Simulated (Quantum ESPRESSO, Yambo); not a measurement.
# A GW chain in Yambo: CaF2 (Fluorite), part 3 of 3

Wanted: ground state, empty states, screening and self-energy for CaF2 (Fluorite).

Quantum ESPRESSO 7.5 and Yambo 5.3.0; PBE and many-body steps on it, plane waves. Known limits of the many-body steps: not at the basis limit.

So far. Step 3 (Bands along the symmetry lines): The gap is 7.332 eV, as in the run before at this level. Step 4 (Empty states on the mesh, 6×6×6 mesh, 181 bands): On this mesh the gap is 7.332 eV.

## Step 6: Screening and self-energy, 6×6×6 mesh, 181 bands, screening to 210.9 eV

Now the one-shot GW correction: screening in the RPA, then the self-energy of the levels asked for.

This step: G0W0 on PBE, plane waves, norm-conserving pseudopotentials.

gw1.in

```
HF_and_locXC
gw0
dyson
ppa
em1d
rim_cut
RandQpts= 1000000
RandGvec= 1 RL
EXXRLvcs= 72 Ry
VXCRLvcs= 288 Ry
Chimod= "HARTREE"
% BndsRnXp
 1 | 181 |
%
NGsBlkXp= 15.5 Ry
% LongDrXp
 1 | 1 | 1 |
%
% GbndRnge
 1 | 181 |
%
DysSolver= "n"
ExtendOut
PPAPntXp= 27.21138 eV
% QPkrange
 13 | 13 | 11 | 14 |
 1 | 1 | 11 | 14 |
%
```

Started as:

```bash
OMP_NUM_THREADS=1 mpirun -n 4 yambo -F gw1.in -J gw1 -C gw1 > gw1.log
```

Log:

```text
 Yambo, version 5.3.0

 [02] CORE Variables Setup
 =========================

  [... cell, symmetries and grids as in the set-up ...]

  [02.05] Energies & Occupations
  ==============================

  [X] === General ===
  [X] Electronic Temperature                        :  0.000000  0.000000 [eV K]
  [X] Bosonic    Temperature                        :  0.000000  0.000000 [eV K]
  [X] Finite Temperature mode                       : no
  [X] El. density                                   :  0.58914E+24 [cm-3]
  [X] Fermi Level                                   :  3.395697 [eV]

  [X] === Gaps and Widths ===
  [X] Conduction Band Min                           :  7.332238 [eV]
  [X] Valence Band Max                              :  0.000000 [eV]
  [X] Filled Bands                                  :  12
  [X] Empty Bands                                   :   13  181
  [X] Direct Gap                                    :  7.584991 [eV]
  [X] Direct Gap localized at k                     :  1
  [X] Indirect Gap                                  :  7.332238 [eV]
  [X] Indirect Gap between kpts                     :  13   1
  [X] Last valence band width                       :  0.829785 [eV]
  [X] 1st conduction band width                     :  2.070350 [eV]

 [03] Transferred momenta grid and indexing
 ==========================================

 IBZ Q-points                                      :  16
 BZ  Q-points                                      :  216

 K/Q-points units:
 rlu = crystal or reduced units; cc = cartesian coordinates; iku = interal k-units

 Q [ 1]         [rlu]:  0.000000  0.000000  0.000000
 Q [ 2]         [rlu]:  0.65164E-17  0.65164E-17  0.16667
 Q [ 3]         [rlu]:  0.13033E-16  0.13033E-16  0.33333
 Q [ 4]         [rlu]: -0.91463E-17 -0.91463E-17 -0.50000
 Q [ 5]         [rlu]: -0.10256E-16  0.16667      0.16667
 Q [ 6]         [rlu]: -0.16281E-16  0.16667      0.33333
 Q [ 7]         [rlu]:  0.35831E-16  0.16667      0.50000
 Q [ 8]         [rlu]: -0.91463E-17  0.16667     -0.33333
 Q [ 9]         [rlu]: -0.13033E-16  0.16667     -0.16667
 Q [10]         [rlu]:  0.22864E-17  0.33333      0.33333
     [... 4 further rows ...]
 Q [15]         [rlu]:  0.166667  0.333333 -0.333333
 Q [16]         [rlu]:  0.166667 -0.500000 -0.333333

 [04] Coloumb potential Random Integration (RIM)
 ===============================================

  [04.01] RIM initialization
  ==========================

  * Diagonal components only detected *

  8 x (sBL volume)        :  0.033418 [a.u.]
  sBZ random points       :  1000000
  Points outside the sBZ  :   7968281
  RL volume               :  0.902294 [a.u.]
  Integrated volume       :  0.905885 [a.u.]

  [04.02] RIM integrals
  =====================

  Gamma point sphere radius             :  0.058427 [a.u.]
  Points outside the sphere             :   800476
  [Int_sBZ(q=0) 1/q^2]*(Vol_sBZ)^(-1/3) =:  7.776341
                                 should be <:  7.795600

  Summary of Coulomb integrals for non-metallic bands |Q|[au] RIM/Bare

  Q [1] 0.100000E-4 0.997530 * Q [2] 0.175727 1.067779
  Q [5] 0.202912 1.066842 * Q [9] 0.286961 1.030576
  Q [6] 0.336492 1.022482 * Q [3] 0.351454 1.020007
  Q [10] 0.405824 1.016898 * Q [8] 0.442237 1.015050
  Q [14] 0.453725 1.013869 * Q [7] 0.497031 1.011980
  Q [11] 0.527181 1.011262 * Q [4] 0.527181 1.011769
  Q [12] 0.573922 1.010572 * Q [15] 0.600222 1.010060
  Q [13] 0.608736 1.009835 * Q [16] 0.641665 1.009137

 [05] Dipoles
 ============

  [05.01] Setup: observables and procedures
  =========================================

 [06] Dynamic Dielectric Matrix (PPA)
 ====================================

 [WR./gw1//ndb.pp]---------------------------------------------------------------
  Brillouin Zone Q/K grids (IBZ/BZ)                :   16  216   16  216
  RL vectors                                       :   3695 [WF]
  Coulomb cutoff potential                         : none
  Electronic Temperature                           :  0.000000 [K]
  Bosonic    Temperature                           :  0.000000 [K]
  PPA    diel. fun.  energies                      : Perdew, Burke & Ernzerhof(X)+Perdew, Burke & Ernzerhof(C)
  wavefunctions                                    : Perdew, Burke & Ernzerhof(X)+Perdew, Burke & Ernzerhof(C)
  Global Gauge                                     : length
  X matrix size                                    :   331
  X band range                                     :    1  181
  X e/h energy range                               : -1.000000 -1.000000 [eV]
  X Time ordering                                  : R
  X Hxc Kernel                                     : HARTREE
  X Drude frequency                                :  0.000000  0.000000
  X poles                                          :  100.0000 [o/o]
  RL vectors in the sum                            :   3695
  [r,Vnl] included                                 : yes
  Field direction                                  :  0.577350E-5  0.577350E-5  0.577350E-5
  BZ energy Double Grid                            : no
  BZ energy DbGd points                            : 0
  BZ Q point size factor                           : -1.000000
  X Optical Averaged directions                    : none

 [07] Local Exchange-Correlation + Non-Local Fock
 ================================================

 [VXC] Plane waves :  22659
 [EXS] Plane waves :  2837

 QP @ state[ 1 ] K range:  1  1
 QP @ state[ 1 ] b range:  11  14
 QP @ state[ 2 ] K range:  13  13
 QP @ state[ 2 ] b range:  11  14

 [xc] Functional : Perdew, Burke & Ernzerhof(X)+Perdew, Burke & Ernzerhof(C)
 [xc] LIBXC used to calculate xc functional
  PP Number of Atomic Species                      :  2
  NLCC RL compoments                               :  22659
  PP Number of Atomic Species                      :  2
  NLCC RL compoments                               :  22659

 [xc] E_xc :  -14.53478 [Ha]
      E_xc :  -29.06955 [Ry]

  Local XC kind (lXC) : Perdew, Burke & Ernzerhof(X)+Perdew, Burke & Ernzerhof(C)
  Non-Local XC kind (nlXC) : Hartree-Fock

  Corrections @ K [1] :  [eV]
 <11|nlXC|11> = -30.34116 -0.20643E-18 <11|lXC|11> = -22.74374  0.000000
 <12|nlXC|12> = -30.34105 -0.53051E-19 <12|lXC|12> = -22.74374 -0.37763E-15
 <13|nlXC|13> = -5.137139  0.30226E-18 <13|lXC|13> = -9.285666  0.94408E-16
 <14|nlXC|14> = -7.274068  0.11875E-18 <14|lXC|14> = -14.76297 -0.37763E-15

  Corrections @ K [13] :  [eV]
 <11|nlXC|11> = -30.12814  0.93456E-17 <11|lXC|11> = -22.57270  0.75527E-15
 <12|nlXC|12> = -30.75586 -0.18892E-18 <12|lXC|12> = -23.18219  0.18882E-15
 <13|nlXC|13> = -7.394418  0.26754E-18 <13|lXC|13> = -13.31176  0.47204E-16
 <14|nlXC|14> = -8.419542 -0.10012E-18 <14|lXC|14> = -15.90138  0.18882E-15

 [08] Dyson equation: Newton solver
 ==================================

  [08.01] G0W0 (W PPA)
  ====================

  [  GW  ] Bands range     :    1  181
  [GW/PPA] G damping       :  0.100000 [eV]

  QP @ state[ 1 ] K range:  1  1
  QP @ state[ 1 ] b range:  11  14
  QP @ state[ 2 ] K range:  13  13
  QP @ state[ 2 ] b range:  11  14

   Sc/G bands                                       :    1  181
   Sc/G damping                                     :  0.100000 ev
   Sc bands terminator                              : no
   Sx RL components                                 :  2837

   QP @ state[ 1 ] K range                          :  1  1
   QP @ state[ 1 ] b range                          :  11  14
   QP @ state[ 2 ] K range                          :  13  13
   QP @ state[ 2 ] b range                          :  11  14
   GF energies kind                                 : Perdew, Burke & Ernzerhof(X)+Perdew, Burke & Ernzerhof(C)
   GF WF`s kind                                     : Perdew, Burke & Ernzerhof(X)+Perdew, Burke & Ernzerhof(C)
   Xs energies kind                                 : Perdew, Burke & Ernzerhof(X)+Perdew, Burke & Ernzerhof(C)
   Xs WF`s kind                                     : Perdew, Burke & Ernzerhof(X)+Perdew, Burke & Ernzerhof(C)

 [11] Game Over & Game summary
```

Numbers from this step:

```
G0W0 gap on the points computed              : 10.35 eV
starting gap on the mesh                     : 7.332 eV
k of the valence top                         : 0, -0.5, -0.5
k of the conduction bottom                   : 0, 0, 0
least direct G0W0 gap on the computed points : 10.67 eV
Z at the valence top                         : 0.8117
Z at the conduction bottom                   : 0.8889
```

The gap on the mesh goes from 7.33 eV to 10.35 eV, a correction of +3.02 eV.

Limits: finite bands, cutoff and mesh. v1 is the top filled band, c1 the lowest empty one. Levels before and after the correction, in eV, zero at the valence-band top of each column:

```
           conduction bottom  valence top
Kohn-Sham               7.33         0.00
     G0W0              10.35         0.00
```

|  | level | energy (eV) |
| --- | --- | --- |
| Kohn-Sham | Γ v2-v1 | -0.253 |
| Kohn-Sham | Γ c1 | 7.332 |
| Kohn-Sham | Γ c2 | 9.190 |
| Kohn-Sham | (0 -0.5 -0.5) v2 | -0.358 |
| Kohn-Sham | (0 -0.5 -0.5) v1 | 0.000 |
| Kohn-Sham | (0 -0.5 -0.5) c1 | 8.145 |
| Kohn-Sham | (0 -0.5 -0.5) c2 | 9.541 |
| G0W0 | Γ v2-v1 | -0.320 |
| G0W0 | Γ c1 | 10.354 |
| G0W0 | Γ c2 | 14.296 |
| G0W0 | (0 -0.5 -0.5) v2 | -0.411 |
| G0W0 | (0 -0.5 -0.5) v1 | 0.000 |
| G0W0 | (0 -0.5 -0.5) c1 | 12.491 |
| G0W0 | (0 -0.5 -0.5) c2 | 14.680 |

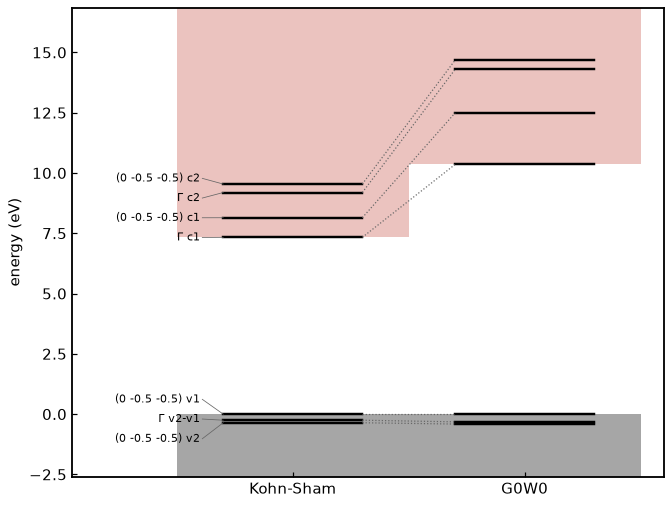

Levels before and after the correction. Shaded: valence and conduction bands.

## Step 7: Where the time went

Times are wall times on the hardware named with each run, good to a factor of about two.

| step | time | memory (GiB) |
| --- | --- | --- |
| ground state | 3.9 s | 0.24 |
| bands along the symmetry lines | 3.9 s | 0.21 |
| empty states on the mesh | 18 s | 0.37 |

## Step 8: Outcome

- PBE gap: 7.33 eV, indirect
- G0W0 gap on the mesh: 10.35 eV
- GW settings: 6×6×6 mesh, 181 bands, screening to 210.9 eV, Godby-Needs plasmon pole
- known limits: not at the basis limit

G0W0 moves the gap on the mesh from 7.33 eV to 10.35 eV (+3.02 eV), with Z of 0.81 and 0.89 at the edges. Only 2 of the mesh's irreducible points were corrected, so a valley elsewhere could overtake. The dearest step here is «screening and self-energy». Bands and cutoff are finite, so the gap is not at the basis limit. The miss can reach some tenths of an eV and take either sign; the mesh is an error of its own. In the G0W0 run levels were corrected at 2 k points alone, so a gap called «on the mesh» is the least over those, and an edge elsewhere would be missed.

[Paths, hosts, dates, memory and timing lines, banners, echoed tables and standing remarks are left out of the program output.]

[Logs are printed without paths, hosts, clocks, repeated set-up lines and the standing remarks that a program may print on its own settings, such as how far it seeks lower states.]

[Runs of the session that timed out or met a known fault of the program may be left out.]

[Hosts, paths, dates, database ids (printed as entryN), source tags and the programs' standing remarks are cut or masked in the printed files.]
